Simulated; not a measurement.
**Run report: C6H14O2 (charge −1), single-point calculation**

The run: single-point calculation of C6H14O2, charge −1, multiplicity 2. Method and program: UKS rPW86-PBE-rvv10/def2-mTZVP.

Some settings of this run were made unusual or wrong on purpose. The geometry comes from this level: PBE0-D4/def2-TZVP.

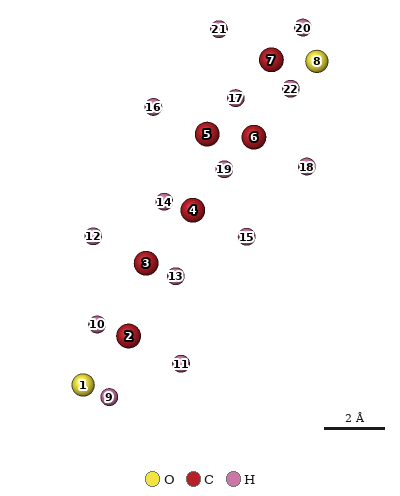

Figure 1. The structure (ball-and-stick view, seen at an oblique angle; atoms are numbered from 1 in the order of the input). Sticks are drawn by distance; a stretched bond gets none, so the picture shows separate pieces.

Outcome:

- outcome: converged
- total energy: −10494.0046 eV
- ⟨S²⟩: 3.981
- hardware: 2 CPU threads, shared host
- wall time: 23 s (CPU time 42 s)
- peak memory: 0.35 GiB

Diagnosis:

A setting was made wrong on purpose: the coordinates are scaled as if typed in the wrong unit. The program still converged, but the numbers can't be taken as results for the intended system. ⟨S²⟩ is 3.98 against 0.75 for a pure state: the solution is spin-contaminated.

The input:
```yaml
crystal:
  periodic: [false, false, false]
  atoms:
    - {symbol: O, position_ang: [-2.790840, -6.907137, 1.023008]}
    - {symbol: C, position_ang: [-2.564759, -4.547507, 2.247219]}
    - {symbol: C, position_ang: [-0.805228, -2.735928, 0.895255]}
    - {symbol: C, position_ang: [-0.517400, -0.241992, 2.293564]}
    - {symbol: C, position_ang: [1.377763, 1.569546, 1.106624]}
    - {symbol: C, position_ang: [0.647964, 2.494817, -1.514261]}
    - {symbol: C, position_ang: [2.491504, 4.433072, -2.539018]}
    - {symbol: O, position_ang: [1.800970, 5.379427, -4.935933]}
    - {symbol: H, position_ang: [-3.455385, -6.621802, -0.641776]}
    - {symbol: H, position_ang: [-1.832443, -4.965744, 4.133675]}
    - {symbol: H, position_ang: [-4.427779, -3.660696, 2.502938]}
    - {symbol: H, position_ang: [1.041965, -3.645733, 0.674866]}
    - {symbol: H, position_ang: [-1.534279, -2.399944, -1.016030]}
    - {symbol: H, position_ang: [0.066852, -0.634231, 4.241303]}
    - {symbol: H, position_ang: [-2.362700, 0.693098, 2.426236]}
    - {symbol: H, position_ang: [3.235665, 0.653848, 1.023892]}
    - {symbol: H, position_ang: [1.602350, 3.208346, 2.352729]}
    - {symbol: H, position_ang: [-1.243580, 3.336613, -1.470850]}
    - {symbol: H, position_ang: [0.557908, 0.897905, -2.833045]}
    - {symbol: H, position_ang: [2.554995, 6.076260, -1.287687]}
    - {symbol: H, position_ang: [4.408185, 3.628571, -2.580961]}
    - {symbol: H, position_ang: [1.748289, 3.989209, -6.101725]}
basis:
  gaussian: {orbitals: def2-mTZVP, fitting: {mean_field: def2-universal-jkfit}, point_charges: [{charge: -1.00, position_ang: [6.626, 0.905, 0.229]}]}
total_charge: -1
magnetization: {spin_polarized: true, initial_magnetization: 1}
hamiltonian: {xc: {name: rPW86-PBE}, dispersion: rvv10}
scf: {lower_state_search: off}
```

Launch command:
```bash
dft run in.yaml --threads 2 --pin off --events-out ev --progress --plain --max-ram 22528MiB --backend cpu
```

Output:
```
Functional definition: rPW86-PBE+rVV10
  name "rPW86-PBE+rVV10"
  cite "Murray, Lee & Langreth, J. Chem. Theory Comput. 5, 2754 (2009) doi:10.1021/ct900365q"
  cite "Perdew, Burke & Ernzerhof, Phys. Rev. Lett. 77, 3865 (1996) doi:10.1103/PhysRevLett.77.3865"
  cite "Vydrov & Van Voorhis, J. Chem. Phys. 133, 244103 (2010) doi:10.1063/1.3521275"
  cite "Sabatini, Gorni & de Gironcoli, Phys. Rev. B 87, 041108(R) (2013) doi:10.1103/PhysRevB.87.041108"
  parent "pbe"
  exchange = rpw86_x
  correlation = pbe_c + rvv10(6.3, 0.0093)
these checks for a lower state are left out or cut short: stability, starts, cluster_reference, orbital_swaps, neighbouring_geometries, increment
856 factors; integrals over basis functions are off by at most 1.1e0 eV
mean field evaluation 1: about -10451.6560 eV, gradient 7.4e1 eV
mean field evaluation 2: about -8957.5281 eV, gradient 2.7e2 eV
mean field evaluation 4: about -9843.4912 eV, gradient 1.8e2 eV
mean field evaluation 8: about -10493.3357 eV, gradient 1.7e0 eV
mean field evaluation 16: about -10493.9677 eV, gradient 1.5e-1 eV
mean field -10494.00428757 eV, -385.6475444767 hartree, gradient 7.0e-6 eV, S^2 3.980747; 0 other end points of the search recorded, 0 dependent functions left out
reference -10494.00457141 eV, -385.6475549076 hartree; 34, 33 occupied and 170, 171 virtual orbitals, 856 factors
Total energy: -10494.00457141 eV, -385.6475549076 hartree
Checks for a lower state left out: stability, starts, cluster_reference, orbital_swaps, neighbouring_geometries, increment
```

Hardware: 2 threads of AMD EPYC 7R13. The machine was shared with other jobs. The program was a development build.
